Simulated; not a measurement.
# TiH (quartet): PBE, BLYP, r2SCAN, B97M-V, PBE0 over vertical spin and charge gaps, def2-QZVPP

How well do these functionals follow the top wave-function level for TiH (quartet) over vertical spin and charge gaps?

Computed with an electronic-structure code, Gaussian basis. Level: def2-QZVPP, all electrons in the functionals.

The runs, in order: PBE, BLYP, r2SCAN, B97M-V, PBE0, at charge 0, quartet; charge 0, doublet; charge 0, sextet; charge 1, triplet; charge 1, quintet.

## (1) What is computed

The geometry is a PBE0/def2-TZVP stationary point (not a proven minimum).

2 atoms, charge 0, spin multiplicity 4.

Atoms are counted from 1 here; the program's logs count them from 0.

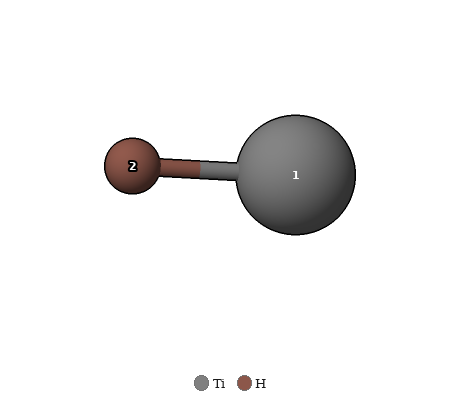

The geometry (titanium grey, hydrogen brown); atoms are numbered from 1 in the order of the file.

No dispersion term is added; B97M-V holds VV10 nonlocal correlation.

The geometry shown and the zero of energy belong to the point charge 0, quartet. The yardstick, UCCSD(T), and other wave-function levels (R restricted, U unrestricted, valence and pair active spaces) come from earlier runs.

## (2) PBE, charge 0, quartet

File in.yaml:

```yaml
crystal:
  periodic: [false, false, false]
  atoms:
    - {symbol: Ti, position_ang: [0.000000, 0.000000, 0.000000]}
    - {symbol: H, position_ang: [0.000000, 0.000000, 1.753968]}
basis:
  gaussian: {orbitals: "def2-QZVPP.json"}
magnetization: {spin_polarized: true, initial_magnetization: 3}
hamiltonian: {xc: {name: PBE}}
output: {orbitals: {seedname: orbitals}}
```

On the command line:

```
dft run in.yaml --threads 2 --pin off --events-out ev --progress --plain --max-ram 24576MiB --backend cuda --devices 0, --max-vram 18GiB
```

The program printed:

```text
Functional definition: PBE
  name "PBE"
  cite "Perdew, Burke & Ernzerhof, Phys. Rev. Lett. 77, 3865 (1996) doi:10.1103/PhysRevLett.77.3865"
  parent pbe
  parameter kappa = 0.804
  parameter beta = 0.06672455060314922
  exchange = pbe_x(kappa = kappa, mu = beta*pi^2/3)
  correlation = pbe_c(beta = beta)
534 factors; their error is unknown
mean field evaluation 1: about -23113.1953 eV, gradient 4.5e1 eV
mean field evaluation 2: about -23070.0827 eV, gradient 9.0e1 eV
mean field evaluation 4: about -23116.6987 eV, gradient 3.0e1 eV
mean field evaluation 8: about -23122.3004 eV, gradient 1.3e0 eV
mean field evaluation 16: about -23122.3065 eV, gradient 8.9e-4 eV
mean field evaluation 32: about -23122.4279 eV, gradient 9.6e-6 eV
mean field evaluation 64: about -23122.3065 eV, gradient 7.3e-2 eV
mean field evaluation 96: about -23122.3065 eV, gradient 1.0e-6 eV
mean field evaluation 128: about -23122.3280 eV, gradient 4.8e-1 eV
mean field evaluation 160: about -23121.9096 eV, gradient 6.8e0 eV
mean field evaluation 192: about -23122.2612 eV, gradient 1.2e0 eV
mean field -23122.42789087 eV, -849.7335520448 hartree, gradient 3.9e-6 eV, S^2 3.761266; 12 other end points of the search recorded, 0 dependent functions left out
reference -23122.42793369 eV, -849.7335536186 hartree; 13, 10 occupied and 110, 113 virtual orbitals, 534 factors
Total energy: -23122.42793369 eV, -849.7335536186 hartree
```

Run time: 36 s. Hardware: 1 × H100 (card shared with other runs) with 2 threads of AMD EPYC 7R13, shared host; peak host memory 0.78 GiB.

From the report: ⟨S²⟩ of the determinant 3.761 (pure quartet: 3.75).

## (3) PBE, charge 0, doublet

Edit in.yaml of step 2 so:

```diff
@@ -7,3 +7,3 @@
   gaussian: {orbitals: "def2-QZVPP.json"}
-magnetization: {spin_polarized: true, initial_magnetization: 3}
+magnetization: {spin_polarized: true, initial_magnetization: 1}
 hamiltonian: {xc: {name: PBE}}
```

Same command.

The program printed, cut to the lines that bear on the results:

```text
Functional definition: PBE
  name "PBE"
  cite "Perdew, Burke & Ernzerhof, Phys. Rev. Lett. 77, 3865 (1996) doi:10.1103/PhysRevLett.77.3865"
  parent pbe
[...]
534 factors; their error is unknown
[...]
mean field -23121.96031691 eV, -849.7163690188 hartree, gradient 5.7e-6 eV, S^2 1.634236; 10 other end points of the search recorded, 0 dependent functions left out
reference -23121.96035525 eV, -849.7163704279 hartree; 12, 11 occupied and 111, 112 virtual orbitals, 534 factors
Total energy: -23121.96035525 eV, -849.7163704279 hartree
```

Wall time 16 s (1 × H100 (card shared with other runs) with 2 threads of AMD EPYC 7R13, shared host); peak host memory 0.78 GiB.

From the report: ⟨S²⟩ of the determinant 1.634 (pure doublet: 0.75). The determinant is far from a pure spin state, so its energy mixes those of several spin states (harmless only where they are near-degenerate, as at dissociation).

From charge 0, quartet: +10.8 kcal/mol.

## (4) PBE, charge 0, sextet

Edit in.yaml of step 3 so:

```diff
@@ -7,3 +7,3 @@
   gaussian: {orbitals: "def2-QZVPP.json"}
-magnetization: {spin_polarized: true, initial_magnetization: 1}
+magnetization: {spin_polarized: true, initial_magnetization: 5}
 hamiltonian: {xc: {name: PBE}}
```

The command is unchanged.

The program printed, cut to the lines that bear on the results:

```text
Functional definition: PBE
  name "PBE"
  cite "Perdew, Burke & Ernzerhof, Phys. Rev. Lett. 77, 3865 (1996) doi:10.1103/PhysRevLett.77.3865"
  parent pbe
[...]
534 factors; their error is unknown
[...]
mean field -23119.22878829 eV, -849.6159871935 hartree, gradient 1.5e-5 eV, S^2 8.750289; 12 other end points of the search recorded, 0 dependent functions left out
reference -23119.22883299 eV, -849.6159888363 hartree; 14, 9 occupied and 109, 114 virtual orbitals, 534 factors
Total energy: -23119.22883299 eV, -849.6159888363 hartree
```

Wall time 13 s (1 × H100 (card shared with other runs) with 2 threads of AMD EPYC 7R13, shared host); peak host memory 0.8 GiB.

From the report: ⟨S²⟩ of the determinant 8.750 (pure sextet: 8.75).

From charge 0, quartet: +73.8 kcal/mol.

## (5) PBE, charge 1, triplet

Edit in.yaml of step 4 so:

```diff
@@ -7,3 +7,4 @@
   gaussian: {orbitals: "def2-QZVPP.json"}
-magnetization: {spin_polarized: true, initial_magnetization: 5}
+total_charge: 1
+magnetization: {spin_polarized: true, initial_magnetization: 2}
 hamiltonian: {xc: {name: PBE}}
```

Same command.

The program printed, cut to the lines that bear on the results:

```text
Functional definition: PBE
  name "PBE"
  cite "Perdew, Burke & Ernzerhof, Phys. Rev. Lett. 77, 3865 (1996) doi:10.1103/PhysRevLett.77.3865"
  parent pbe
[...]
534 factors; their error is unknown
[...]
mean field -23115.59433733 eV, -849.4824235841 hartree, gradient 6.8e-6 eV, S^2 2.011335; 18 other end points of the search recorded, 0 dependent functions left out
reference -23115.59437795 eV, -849.4824250772 hartree; 12, 10 occupied and 111, 113 virtual orbitals, 534 factors
Total energy: -23115.59437795 eV, -849.4824250772 hartree
```

Wall time 27 s (1 × H100 (card shared with other runs) with 2 threads of AMD EPYC 7R13, shared host); peak host memory 0.79 GiB.

From the report: ⟨S²⟩ of the determinant 2.011 (pure triplet: 2.00).

From charge 0, quartet: +157.6 kcal/mol.

## (6) PBE, charge 1, quintet

Edit in.yaml of step 5 so:

```diff
@@ -8,3 +8,3 @@
 total_charge: 1
-magnetization: {spin_polarized: true, initial_magnetization: 2}
+magnetization: {spin_polarized: true, initial_magnetization: 4}
 hamiltonian: {xc: {name: PBE}}
```

Launched as before.

The program printed, cut to the lines that bear on the results:

```text
Functional definition: PBE
  name "PBE"
  cite "Perdew, Burke & Ernzerhof, Phys. Rev. Lett. 77, 3865 (1996) doi:10.1103/PhysRevLett.77.3865"
  parent pbe
[...]
534 factors; their error is unknown
[...]
mean field -23113.22113238 eV, -849.3952099110 hartree, gradient 7.6e-6 eV, S^2 6.000345; 20 other end points of the search recorded, 0 dependent functions left out
reference -23113.22118297 eV, -849.3952117701 hartree; 13, 9 occupied and 110, 114 virtual orbitals, 534 factors
Total energy: -23113.22118297 eV, -849.3952117701 hartree
```

Wall time 17 s (1 × H100 (card shared with other runs) with 2 threads of AMD EPYC 7R13, shared host); peak host memory 0.78 GiB.

From the report: ⟨S²⟩ of the determinant 6.000 (pure quintet: 6.00).

From charge 0, quartet: +212.3 kcal/mol.

## (7) BLYP, charge 0, quartet

File in.yaml:

```yaml
crystal:
  periodic: [false, false, false]
  atoms:
    - {symbol: Ti, position_ang: [0.000000, 0.000000, 0.000000]}
    - {symbol: H, position_ang: [0.000000, 0.000000, 1.753968]}
basis:
  gaussian: {orbitals: "def2-QZVPP.json"}
magnetization: {spin_polarized: true, initial_magnetization: 3}
hamiltonian: {xc: {name: BLYP}}
```

The command is unchanged.

The program printed, cut to the lines that bear on the results:

```text
Functional definition: BLYP
  name "BLYP"
  cite "Becke, Phys. Rev. A 38, 3098 (1988) doi:10.1103/PhysRevA.38.3098"
  cite "Lee, Yang & Parr, Phys. Rev. B 37, 785 (1988) doi:10.1103/PhysRevB.37.785"
[...]
534 factors; their error is unknown
[...]
mean field -23129.40661850 eV, -849.9900155550 hartree, gradient 6.2e-6 eV, S^2 3.757382; 11 other end points of the search recorded, 0 dependent functions left out
reference -23129.40686124 eV, -849.9900244754 hartree; 13, 10 occupied and 110, 113 virtual orbitals, 534 factors
Total energy: -23129.40686124 eV, -849.9900244754 hartree
```

It took 43 s on 1 × H100 (card shared with other runs) with 2 threads of AMD EPYC 7R13, shared host; peak host memory 0.77 GiB.

From the report: ⟨S²⟩ of the determinant 3.757 (pure quartet: 3.75).

## (8) BLYP, charge 0, doublet

Edit in.yaml of step 7 so:

```diff
@@ -7,3 +7,3 @@
   gaussian: {orbitals: "def2-QZVPP.json"}
-magnetization: {spin_polarized: true, initial_magnetization: 3}
+magnetization: {spin_polarized: true, initial_magnetization: 1}
 hamiltonian: {xc: {name: BLYP}}
```

Same command.

The program printed, cut to the lines that bear on the results:

```text
Functional definition: BLYP
  name "BLYP"
  cite "Becke, Phys. Rev. A 38, 3098 (1988) doi:10.1103/PhysRevA.38.3098"
  cite "Lee, Yang & Parr, Phys. Rev. B 37, 785 (1988) doi:10.1103/PhysRevB.37.785"
[...]
534 factors; their error is unknown
[...]
mean field -23129.04855560 eV, -849.9768569861 hartree, gradient 4.8e-6 eV, S^2 1.590892; 10 other end points of the search recorded, 0 dependent functions left out
reference -23129.04879429 eV, -849.9768657578 hartree; 12, 11 occupied and 111, 112 virtual orbitals, 534 factors
Total energy: -23129.04879429 eV, -849.9768657578 hartree
```

Wall time 15 s (1 × H100 (card shared with other runs) with 2 threads of AMD EPYC 7R13, shared host); peak host memory 0.79 GiB.

From the report: ⟨S²⟩ of the determinant 1.591 (pure doublet: 0.75). The determinant is far from a pure spin state, so its energy mixes those of several spin states (harmless only where they are near-degenerate, as at dissociation).

From charge 0, quartet: +8.3 kcal/mol.

## (9) BLYP, charge 0, sextet

Edit in.yaml of step 8 so:

```diff
@@ -7,3 +7,3 @@
   gaussian: {orbitals: "def2-QZVPP.json"}
-magnetization: {spin_polarized: true, initial_magnetization: 1}
+magnetization: {spin_polarized: true, initial_magnetization: 5}
 hamiltonian: {xc: {name: BLYP}}
```

Same command.

The program printed, cut to the lines that bear on the results:

```text
Functional definition: BLYP
  name "BLYP"
  cite "Becke, Phys. Rev. A 38, 3098 (1988) doi:10.1103/PhysRevA.38.3098"
  cite "Lee, Yang & Parr, Phys. Rev. B 37, 785 (1988) doi:10.1103/PhysRevB.37.785"
[...]
534 factors; their error is unknown
[...]
mean field -23125.85673415 eV, -849.8595597112 hartree, gradient 3.4e-6 eV, S^2 8.750318; 15 other end points of the search recorded, 0 dependent functions left out
reference -23125.85701302 eV, -849.8595699596 hartree; 14, 9 occupied and 109, 114 virtual orbitals, 534 factors
Total energy: -23125.85701302 eV, -849.8595699596 hartree
```

Wall time 16 s (1 × H100 (card shared with other runs) with 2 threads of AMD EPYC 7R13, shared host); peak host memory 0.8 GiB.

From the report: ⟨S²⟩ of the determinant 8.750 (pure sextet: 8.75).

From charge 0, quartet: +81.9 kcal/mol.

## (10) BLYP, charge 1, triplet

Edit in.yaml of step 9 so:

```diff
@@ -7,3 +7,4 @@
   gaussian: {orbitals: "def2-QZVPP.json"}
-magnetization: {spin_polarized: true, initial_magnetization: 5}
+total_charge: 1
+magnetization: {spin_polarized: true, initial_magnetization: 2}
 hamiltonian: {xc: {name: BLYP}}
```

Launched as before.

The program printed, cut to the lines that bear on the results:

```text
Functional definition: BLYP
  name "BLYP"
  cite "Becke, Phys. Rev. A 38, 3098 (1988) doi:10.1103/PhysRevA.38.3098"
  cite "Lee, Yang & Parr, Phys. Rev. B 37, 785 (1988) doi:10.1103/PhysRevB.37.785"
[...]
534 factors; their error is unknown
[...]
mean field -23122.65669497 eV, -849.7419604407 hartree, gradient 8.0e-6 eV, S^2 2.009472; 12 other end points of the search recorded, 0 dependent functions left out
reference -23122.65695789 eV, -849.7419701027 hartree; 12, 10 occupied and 111, 113 virtual orbitals, 534 factors
Total energy: -23122.65695789 eV, -849.7419701027 hartree
```

It took 28 s on 1 × H100 (card shared with other runs) with 2 threads of AMD EPYC 7R13, shared host; peak host memory 0.78 GiB.

From the report: ⟨S²⟩ of the determinant 2.009 (pure triplet: 2.00).

From charge 0, quartet: +155.7 kcal/mol.

## (11) BLYP, charge 1, quintet

Edit in.yaml of step 10 so:

```diff
@@ -8,3 +8,3 @@
 total_charge: 1
-magnetization: {spin_polarized: true, initial_magnetization: 2}
+magnetization: {spin_polarized: true, initial_magnetization: 4}
 hamiltonian: {xc: {name: BLYP}}
```

Same command.

The program printed, cut to the lines that bear on the results:

```text
Functional definition: BLYP
  name "BLYP"
  cite "Becke, Phys. Rev. A 38, 3098 (1988) doi:10.1103/PhysRevA.38.3098"
  cite "Lee, Yang & Parr, Phys. Rev. B 37, 785 (1988) doi:10.1103/PhysRevB.37.785"
[...]
534 factors; their error is unknown
[...]
mean field -23120.02722441 eV, -849.6453291799 hartree, gradient 6.0e-6 eV, S^2 6.000416; 18 other end points of the search recorded, 0 dependent functions left out
reference -23120.02750133 eV, -849.6453393563 hartree; 13, 9 occupied and 110, 114 virtual orbitals, 534 factors
Total energy: -23120.02750133 eV, -849.6453393563 hartree
```

Run time: 26 s. Hardware: 1 × H100 (card shared with other runs) with 2 threads of AMD EPYC 7R13, shared host; peak host memory 0.77 GiB.

From the report: ⟨S²⟩ of the determinant 6.000 (pure quintet: 6.00).

From charge 0, quartet: +216.3 kcal/mol.

## (12) r2SCAN, charge 0, quartet

File in.yaml:

```yaml
crystal:
  periodic: [false, false, false]
  atoms:
    - {symbol: Ti, position_ang: [0.000000, 0.000000, 0.000000]}
    - {symbol: H, position_ang: [0.000000, 0.000000, 1.753968]}
basis:
  gaussian: {orbitals: "def2-QZVPP.json"}
magnetization: {spin_polarized: true, initial_magnetization: 3}
hamiltonian: {xc: {name: r2SCAN}}
```

Same command.

The program printed, cut to the lines that bear on the results:

```text
Functional definition: r2SCAN
  name "r2SCAN"
  cite "Furness, Kaplan, Ning, Perdew & Sun, J. Phys. Chem. Lett. 11, 8208 (2020) doi:10.1021/acs.jpclett.0c02405"
  cite "Furness, Kaplan, Ning, Perdew & Sun, J. Phys. Chem. Lett. 11, 9248 (2020) doi:10.1021/acs.jpclett.0c03077"
  parent r2scan
[...]
534 factors; their error is unknown
[...]
mean field -23127.85970583 eV, -849.9331675630 hartree, gradient 1.2e-5 eV, S^2 3.771616; 17 other end points of the search recorded, 0 dependent functions left out
reference -23127.85973019 eV, -849.9331684583 hartree; 13, 10 occupied and 110, 113 virtual orbitals, 534 factors
Total energy: -23127.85973019 eV, -849.9331684583 hartree
```

It took 43 s on 1 × H100 (card shared with other runs) with 2 threads of AMD EPYC 7R13, shared host; peak host memory 0.81 GiB.

From the report: ⟨S²⟩ of the determinant 3.772 (pure quartet: 3.75).

## (13) r2SCAN, charge 0, doublet

Edit in.yaml of step 12 so:

```diff
@@ -7,3 +7,3 @@
   gaussian: {orbitals: "def2-QZVPP.json"}
-magnetization: {spin_polarized: true, initial_magnetization: 3}
+magnetization: {spin_polarized: true, initial_magnetization: 1}
 hamiltonian: {xc: {name: r2SCAN}}
```

Same command.

The program printed, cut to the lines that bear on the results:

```text
Functional definition: r2SCAN
  name "r2SCAN"
  cite "Furness, Kaplan, Ning, Perdew & Sun, J. Phys. Chem. Lett. 11, 8208 (2020) doi:10.1021/acs.jpclett.0c02405"
  cite "Furness, Kaplan, Ning, Perdew & Sun, J. Phys. Chem. Lett. 11, 9248 (2020) doi:10.1021/acs.jpclett.0c03077"
  parent r2scan
[...]
534 factors; their error is unknown
[...]
mean field -23127.24064042 eV, -849.9104173289 hartree, gradient 3.1e-6 eV, S^2 1.663093; 36 other end points of the search recorded, 0 dependent functions left out
reference -23127.24066723 eV, -849.9104183141 hartree; 12, 11 occupied and 111, 112 virtual orbitals, 534 factors
Total energy: -23127.24066723 eV, -849.9104183141 hartree
```

Run time: 31 s. Hardware: 1 × H100 (card shared with other runs) with 2 threads of AMD EPYC 7R13, shared host; peak host memory 0.82 GiB.

From the report: ⟨S²⟩ of the determinant 1.663 (pure doublet: 0.75). The determinant is far from a pure spin state, so its energy mixes those of several spin states (harmless only where they are near-degenerate, as at dissociation).

From charge 0, quartet: +14.3 kcal/mol.

## (14) r2SCAN, charge 0, sextet

Edit in.yaml of step 13 so:

```diff
@@ -7,3 +7,3 @@
   gaussian: {orbitals: "def2-QZVPP.json"}
-magnetization: {spin_polarized: true, initial_magnetization: 1}
+magnetization: {spin_polarized: true, initial_magnetization: 5}
 hamiltonian: {xc: {name: r2SCAN}}
```

Launched as before.

The program printed, cut to the lines that bear on the results:

```text
Functional definition: r2SCAN
  name "r2SCAN"
  cite "Furness, Kaplan, Ning, Perdew & Sun, J. Phys. Chem. Lett. 11, 8208 (2020) doi:10.1021/acs.jpclett.0c02405"
  cite "Furness, Kaplan, Ning, Perdew & Sun, J. Phys. Chem. Lett. 11, 9248 (2020) doi:10.1021/acs.jpclett.0c03077"
  parent r2scan
[...]
534 factors; their error is unknown
[...]
mean field -23124.72369653 eV, -849.8179213469 hartree, gradient 8.2e-6 eV, S^2 8.750993; 17 other end points of the search recorded, 0 dependent functions left out
reference -23124.72371988 eV, -849.8179222047 hartree; 14, 9 occupied and 109, 114 virtual orbitals, 534 factors
Total energy: -23124.72371988 eV, -849.8179222047 hartree
```

Wall time 17 s (1 × H100 (card shared with other runs) with 2 threads of AMD EPYC 7R13, shared host); peak host memory 0.82 GiB.

From the report: ⟨S²⟩ of the determinant 8.751 (pure sextet: 8.75).

From charge 0, quartet: +72.3 kcal/mol.

## (15) r2SCAN, charge 1, triplet

Edit in.yaml of step 14 so:

```diff
@@ -7,3 +7,4 @@
   gaussian: {orbitals: "def2-QZVPP.json"}
-magnetization: {spin_polarized: true, initial_magnetization: 5}
+total_charge: 1
+magnetization: {spin_polarized: true, initial_magnetization: 2}
 hamiltonian: {xc: {name: r2SCAN}}
```

The command is unchanged.

The program printed, cut to the lines that bear on the results:

```text
Functional definition: r2SCAN
  name "r2SCAN"
  cite "Furness, Kaplan, Ning, Perdew & Sun, J. Phys. Chem. Lett. 11, 8208 (2020) doi:10.1021/acs.jpclett.0c02405"
  cite "Furness, Kaplan, Ning, Perdew & Sun, J. Phys. Chem. Lett. 11, 9248 (2020) doi:10.1021/acs.jpclett.0c03077"
  parent r2scan
[...]
534 factors; their error is unknown
[...]
mean field -23121.06328752 eV, -849.6834037968 hartree, gradient 3.7e-6 eV, S^2 2.018714; 17 other end points of the search recorded, 0 dependent functions left out
reference -23121.06330282 eV, -849.6834043589 hartree; 12, 10 occupied and 111, 113 virtual orbitals, 534 factors
Total energy: -23121.06330282 eV, -849.6834043589 hartree
```

Wall time 23 s (1 × H100 (card shared with other runs) with 2 threads of AMD EPYC 7R13, shared host); peak host memory 0.81 GiB.

From the report: ⟨S²⟩ of the determinant 2.019 (pure triplet: 2.00).

From charge 0, quartet: +156.7 kcal/mol.

## (16) r2SCAN, charge 1, quintet

Edit in.yaml of step 15 so:

```diff
@@ -8,3 +8,3 @@
 total_charge: 1
-magnetization: {spin_polarized: true, initial_magnetization: 2}
+magnetization: {spin_polarized: true, initial_magnetization: 4}
 hamiltonian: {xc: {name: r2SCAN}}
```

Same command.

The program printed, cut to the lines that bear on the results:

```text
Functional definition: r2SCAN
  name "r2SCAN"
  cite "Furness, Kaplan, Ning, Perdew & Sun, J. Phys. Chem. Lett. 11, 8208 (2020) doi:10.1021/acs.jpclett.0c02405"
  cite "Furness, Kaplan, Ning, Perdew & Sun, J. Phys. Chem. Lett. 11, 9248 (2020) doi:10.1021/acs.jpclett.0c03077"
  parent r2scan
[...]
534 factors; their error is unknown
[...]
mean field -23118.82060690 eV, -849.6009868042 hartree, gradient 1.4e-6 eV, S^2 6.001069; 20 other end points of the search recorded, 0 dependent functions left out
reference -23118.82062466 eV, -849.6009874567 hartree; 13, 9 occupied and 110, 114 virtual orbitals, 534 factors
Total energy: -23118.82062466 eV, -849.6009874567 hartree
```

Wall time 18 s (1 × H100 (card shared with other runs) with 2 threads of AMD EPYC 7R13, shared host); peak host memory 0.8 GiB.

From the report: ⟨S²⟩ of the determinant 6.001 (pure quintet: 6.00).

From charge 0, quartet: +208.4 kcal/mol.

## (17) B97M-V, charge 0, quartet

File in.yaml:

```yaml
crystal:
  periodic: [false, false, false]
  atoms:
    - {symbol: Ti, position_ang: [0.000000, 0.000000, 0.000000]}
    - {symbol: H, position_ang: [0.000000, 0.000000, 1.753968]}
basis:
  gaussian: {orbitals: "def2-QZVPP.json"}
magnetization: {spin_polarized: true, initial_magnetization: 3}
hamiltonian: {xc: {name: B97M-V}}
```

Launched as before.

The program printed, cut to the lines that bear on the results:

```text
Functional definition: B97M-V
  name "B97M-V"
  cite "Mardirossian & Head-Gordon, J. Chem. Phys. 142, 074111 (2015) doi:10.1063/1.4907719"
  cite "Becke, J. Chem. Phys. 107, 8554 (1997) doi:10.1063/1.475007"
  cite "Vydrov & Van Voorhis, J. Chem. Phys. 133, 244103 (2010) doi:10.1063/1.3521275"
  # Of w^i u^j: cxij and so on, Table III.
[...]
  gx(w, u) = cx00 + cx01*u + cx02*u^2 + (cx10 + cx11*u)*w
  gss(w, u) = css00 + css02*u^2 + css10*w + (css32*w^3 + css42*w^4)*u^2
  gos(w, u) = cos00 + cos01*u + cos03*u^3 + cos10*w + cos32*w^3*u^2
[...]
      + integral(e_c_pw_mod_opposite_spin*gos(b97_w_opposite, b97_u_opposite)) + vv10(b, c)
534 factors; their error is unknown
[...]
mean field -23123.09108646 eV, -849.7579240332 hartree, gradient 1.3e-5 eV, S^2 3.765510; 5 other end points of the search recorded, 0 dependent functions left out
reference -23123.09114823 eV, -849.7579263035 hartree; 13, 10 occupied and 110, 113 virtual orbitals, 534 factors
Total energy: -23123.09114823 eV, -849.7579263035 hartree
```

Wall time 44 s (1 × H100 (card shared with other runs) with 2 threads of AMD EPYC 7R13, shared host); peak host memory 0.88 GiB.

From the report: ⟨S²⟩ of the determinant 3.766 (pure quartet: 3.75).

[end of part 1 of 2]
